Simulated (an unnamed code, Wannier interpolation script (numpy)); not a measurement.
# Au: Hall response under strain, part 2 of 2

How sensitive is the Hall response of Au to the lattice?

unnamed code; PBEsol, plane waves, spinors with spin–orbit coupling; Wannier interpolation.

So far. Step 7 (Berry-phase sums): The model follows the run's bands within 1.5 eV of the Fermi energy to 21 meV r.m.s. and 78 meV at worst, inside the 50 and 400 meV that were set as limits. Step 7 (Berry-phase sums): On the meshes from coarse to fine the spin Hall component z:xy at 300 K reads 394, 394 and 394 (hbar/e) S/cm. The last step changes it by under 1 %, so at the Fermi energy the sum has settled for this model.

The database entry behind the starting cell differs from later determinations by our own check (0.1 to 0.3 % short, probably kX units), so it need not match the best structure at ambient conditions.

## (8) SCF on spinors, the unnamed code

Level of this step: PBEsol plane-wave DFT on spinors with spin-orbit coupling, PAW potentials (unnamed code).

The cell is changed (volume strain +0.060, counted from the unstrained cell), and the chain is run anew.

The cell differs from the one that the last finished run ended in (a 2.944 → 2.934 Å, b 2.944 → 2.934 Å, c 2.769 → 2.934 Å, α 61.9 → 60.0°, β 61.9 → 60.0°, γ 56.1 → 60.0°).

File input.yaml:

```yaml
crystal:
  lattice:
    - [0.0, 2.07491209, 2.07491209]
    - [2.07491209, 0.0, 2.07491209]
    - [2.07491209, 2.07491209, 0.0]
  atoms:
    - { symbol: Au, position: [0.0, 0.0, 0.0] }
kpoints:
  mp_grid: { grid: [9, 9, 9] }
  band_path:
    path:
      - [0.0, 0.0, 0.0]
      - [0.5, 0.0, 0.5]
      - [0.625, 0.25, 0.625]
      - [0.375, 0.375, 0.75]
      - [0.0, 0.0, 0.0]
      - [0.5, 0.5, 0.5]
    npoints: 15
scf:
  occupations: { method: fermi_dirac, width: 0.05 }
  n_extra_bands: 9
  max_iter: 120
hamiltonian:
  xc: pbesol
magnetization:
  noncollinear: true
  spin_orbit: true
output:
  write_bands: true
  eigenvalues: true
checkpoint:
  write: ck
```

Run with:

```console
$ dft run input.yaml --threads 2 --pin off --max-ram 5120MiB --backend cpu --events-out ev --progress --plain --runs-dir out
```

Numbers of over 12 decimals in the logs are rounded to 6 here.

The program printed:

```text
[...]
Crystal: 1 atoms, lattice volume = 17.866 Å³
Basis set: ecut = 420 eV, 339 PW (Γ)
Bands: 28, of which v1, the nominal top of the filled ones, is band 19 counted from 1 (18 counted from 0)
Symmetry: 48 space group operations + 48 with time reversal
[...]
k-points: 35 of 729
Projection manifold: j_resolved (fully-relativistic pseudo-atomic orbitals)
[...]
k-point 0: bands = [... 15 lower, 15.3327, 16.4488, 16.4488, 16.4488, 16.4488, 33.6586, 33.6586, 36.4408, ... 5 higher]
  k-point 1: bands = [... 15 lower, 15.4033, 16.3304, 16.3304, 16.4850, 16.4850, 33.9689, 33.9689, 34.9932, ... 5 higher]
  k-point 2: bands = [... 15 lower, 15.6061, 16.2036, 16.2036, 16.7139, 16.7139, 30.8809, 30.8809, 34.7309, ... 5 higher]
  k-point 34: bands = [... 15 lower, 16.2976, 17.5343, 17.5343, 22.5109, 22.5109, 25.0656, 25.0656, 26.2762, ... 5 higher]
[key lines of the parts left out:]
SCF converged after 6 iterations
Magnetization: |M| = 0.0000 μB,  M = (+0.0000, +0.0000, +0.0000) μB
Free energy (F): -13043.857669 eV
Fermi energy:    19.184320 eV
```

Run time: 3.7 s. Hardware: 2 threads of Arm Neoverse V1, shared host; peak memory 0.31 GiB.

Read from the output:

| Item | Value |
| --- | --- |
| Fermi energy | 19.18 eV |

The run, held to time reversal, converged; its Fermi energy lies at 19.18 eV on this program's zero.

## (9) Wannier functions

The Wannier step is made anew for this run.

Trial orbitals: Au 6s, Au 6p and Au 5d (18 spinor functions). The windows are counted from the Fermi energy of the run before: outer to 36.4 eV above it, frozen to 3.0 eV.

input.yaml, the sections that differ from step 8:

```yaml
kpoints:
  mp_grid: { grid: [9, 9, 9] }
checkpoint:
  read: ck
output:
  wannier:
    kmesh: [6, 6, 6]
    projections:
      - { species: Au, l: s, shell: 6 }
      - { species: Au, l: p, shell: 6 }
      - { species: Au, l: d, shell: 5 }
    seedname: w
    disentanglement: { window: [9.6, 55.59], frozen_window: [9.6, 22.18] }
# crystal, scf, hamiltonian, magnetization: as in step 8
```

The program printed:

```text
[...]
Crystal: 1 atoms, lattice volume = 17.866 Å³
Basis set: ecut = 420 eV, 339 PW (Γ)
Bands: 28, of which v1, the nominal top of the filled ones, is band 19 counted from 1 (18 counted from 0)
Symmetry: 48 space group operations + 48 with time reversal
[...]
k-points: 35 of 729
Projection manifold: j_resolved (fully-relativistic pseudo-atomic orbitals)
[...]
k-point 0: bands = [... 15 lower, 15.3328, 16.4489, 16.4489, 16.4489, 16.4489, 33.6586, 33.6586, 36.4408, ... 5 higher]
  k-point 1: bands = [... 15 lower, 15.4034, 16.3305, 16.3305, 16.4851, 16.4851, 33.9689, 33.9689, 34.9932, ... 5 higher]
  k-point 2: bands = [... 15 lower, 15.6062, 16.2036, 16.2036, 16.7140, 16.7140, 30.8809, 30.8809, 34.7309, ... 5 higher]
  k-point 34: bands = [... 15 lower, 16.2977, 17.5343, 17.5343, 22.5109, 22.5109, 25.0656, 25.0656, 26.2762, ... 5 higher]
[key lines of the parts left out:]
SCF converged after 2 iterations
Magnetization: |M| = 0.0000 μB,  M = (+0.0000, +0.0000, +0.0000) μB
Free energy (F): -13043.857669 eV
Fermi energy:    19.184328 eV
```

It took 10 s on 2 threads; peak memory 0.55 GiB; 18 s of CPU time.

The run wrote the overlaps, projections and energies for the next step.

## (10) Interpolation on dense meshes

The script again builds its own model from the overlaps and sums it.

File berry.in:

```
seed = w
model = projections
fermi_energy = 19.18432
temperature = 300
threads = 2
electrons = 11
meshes = 30 30 30  72 72 72  102 102 102
reduce_mesh = true
outer_window = 9.6 54.90
frozen_window = 9.6 22.18
subspace_iterations = 15
spread_steps = 150
start = atomic
l_leaves_out = 2  # p shells of the metals
broadening = 0.1
bands_file = bands.tsv
path = 0 0 0  0.5 0 0.5  0.625 0.25 0.625  0.375 0.375 0.75  0 0 0  0.5 0.5 0.5
check_window = 1.5
```

Run with:

```console
$ python berry.py berry.in
```

The program printed:

```text
Wannier interpolation of Berry-phase quantities

 bands 46, functions 18, k-points 216 (6 6 6), neighbours 8
 states in the outer window: 30 to 36; frozen: 10 to 14
 subspace: Omega_I = 14.2165 A^2 after 15 iterations; least singular value of the projections 1.03e-01; spread descent 15 steps; share on the trial orbitals 0.9900
 total spread 23.3031 A^2
   n      centre (A)                     spread (A^2)
   1    0.0000    0.0000    0.0000     1.6520
   2    0.0000    0.0000    0.0000     1.6520
   3    0.0000    0.0000    0.0000     2.0494
   4    0.0000    0.0000    0.0000     2.0494
   5    0.0000    0.0000    0.0000     2.0494
   6    0.0000    0.0000    0.0000     2.0494
[...]
sums are averaged over 96 operations of the point group (48 with time reversal)
 Fermi level of the model for 11 electrons at 300 K: 19.2472 eV (+63 meV from the typed one)

 bands on the path within 1.5 eV of the Fermi level: miss against the run's own, r.m.s. 23.7 meV, largest 65 meV (116 levels)
 model ready after 7 s

 anomalous Hall conductivity at the Fermi level (S/cm)
   mesh            T = 0: yz          zx          xy    |  T: yz          zx          xy       seconds   points summed
   30   30   30          0.0         0.0         0.0  |         0.0         0.0         0.0       8.0     27000
   72   72   72          0.0         0.0         0.0  |         0.0         0.0         0.0       4.7     15552
  102  102  102          0.0         0.0         0.0  |         0.0         0.0         0.0      10.5     35640
 mesh 30 30 30: spin Hall z:xy x:yz y:zx     368.1     368.1     368.1; orbital     150.3     150.3     150.3; Nernst   0.000   0.000   0.000
 mesh 72 72 72: spin Hall z:xy x:yz y:zx     368.0     368.0     368.0; orbital     149.5     149.5     149.5; Nernst   0.000   0.000   0.000
 mesh 102 102 102: spin Hall z:xy x:yz y:zx     368.2     368.2     368.2; orbital     149.3     149.3     149.3; Nernst   0.000   0.000   0.000
 largest part removed by the averaging on the shifted mesh 30 30 30 (noise of model and mesh): ahc 0, shc 1, ohc 2

 at the Fermi level, T = 300 K: states below 11.000, density of states 0.323 /eV a cell
[...]
plasma energies xx yy zz (eV):    8.553    8.553    8.553
[...]
spin Hall conductivity ((hbar/e) S/cm); rows current, columns field
   x         0.0        0.0        0.0
             0.0        0.0      368.2
             0.0     -368.2        0.0
   y         0.0        0.0     -368.2
             0.0        0.0        0.0
           368.2        0.0        0.0
   z         0.0      368.2        0.0
          -368.2        0.0        0.0
             0.0        0.0        0.0
 orbital (atom-centred) Hall conductivity ((hbar/e) S/cm); rows current, columns field
   x         0.0        0.0        0.0
             0.0        0.0      149.3
             0.0     -149.3        0.0
   y         0.0        0.0     -149.3
             0.0        0.0        0.0
           149.3        0.0        0.0
   z         0.0      149.3        0.0
          -149.3        0.0        0.0
             0.0        0.0        0.0
[...]
done after 30 s
```

Elapsed: 31 s, on 2 threads; peak memory 0.33 GiB; 56 s of CPU time.

Counting electrons on the dense mesh moves the Fermi energy by +63 meV from the typed one; the mesh and smearing of the self-consistent run and the miss of the model all enter. All sums of the script use the moved value.

The model follows the run's bands within 1.5 eV of the Fermi energy to 24 meV r.m.s. and 65 meV at worst, inside the 50 and 400 meV that were set as limits.

On the meshes from coarse to fine the spin Hall component z:xy at 300 K reads 368, 368 and 368 (hbar/e) S/cm. The last step changes it by under 1 %, so at the Fermi energy the sum has settled for this model.

## (11) Trends

```csv
run,spin Hall conductivity ((hbar/e) S/cm),"miss along the path near the Fermi energy, r.m.s. (eV)",core-minutes
unstrained,379,0.0239,1.7
axial strain +0.080,394,0.0215,2.0
volume strain +0.060,368,0.0237,1.5
```

The runs together, line z:xy. Table of spin Hall conductivity, z:xy by shift of the Fermi energy, zero at the neutral filling; values in (hbar/e) S/cm:

```csv
shift of the Fermi energy (eV),unstrained,axial strain +0.080,volume strain +0.060
-1.50,1344,1131,1339
-1.25,960,956,934
-1.00,744,729,720
-0.75,609,604,594
-0.50,510,516,497
-0.25,435,450,424
0.00,379,394,368
0.25,335,347,326
0.50,300,309,293
0.75,274,276,268
1.00,252,249,250
1.25,236,224,237
1.50,226,200,230
```

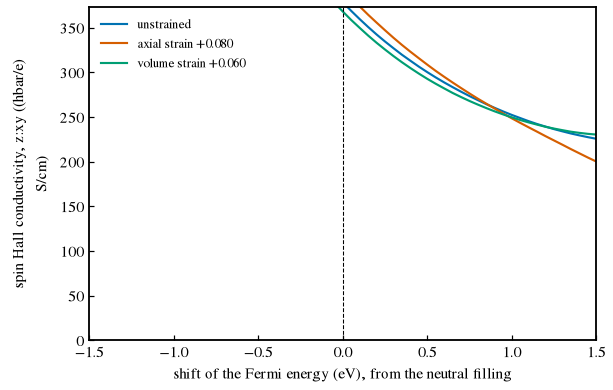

Spin Hall conductivity, z:xy, plotted against shift of the Fermi energy.

The three components z:xy, x:yz and y:zx, in (ħ/e) S/cm:

```csv
run,z:xy,x:yz,y:zx
unstrained,379,379,379
axial strain +0.080,394,365,367
volume strain +0.060,368,368,368
```

## (12) Summary of results

```yaml
spin_hall_conductivity_z_xy_unstrained: 379 (hbar/e) S/cm
spin_hall_conductivity_z_xy_axial_strain_plus_0p080: 394 (hbar/e) S/cm
spin_hall_conductivity_z_xy_volume_strain_plus_0p060: 368 (hbar/e) S/cm
```

**Reading.** The component that moves most, z:xy, spans 368 to 394 (ħ/e) S/cm over the 3 runs whose values stand. The key l_leaves_out is set in some of the runs alone, so the orbital Hall values in their logs rest on different operators. Axial strain changes the main axis by the stated share at fixed volume. Only the intrinsic part is computed; wherever there are carriers, scattering adds side-jump and skew parts of either sign.

[Logs and program files are shortened in this print: banners, set-up blocks, solver, clock and traceback lines can be left out without a mark of their own.]

[Logs are printed without paths, hosts, clocks, repeated set-up lines and the standing remarks that a program may print on its own settings, such as how far it seeks lower states.]

[Hosts, paths, dates, database ids (printed as entryN), source tags and the programs' standing remarks are cut or masked in the printed files.]

[Where a cell is said to come from a database of computed structures, the database is the Materials Project.]

[Lattice constants of own cells that a recipe calls measured were typed without a cited source.]
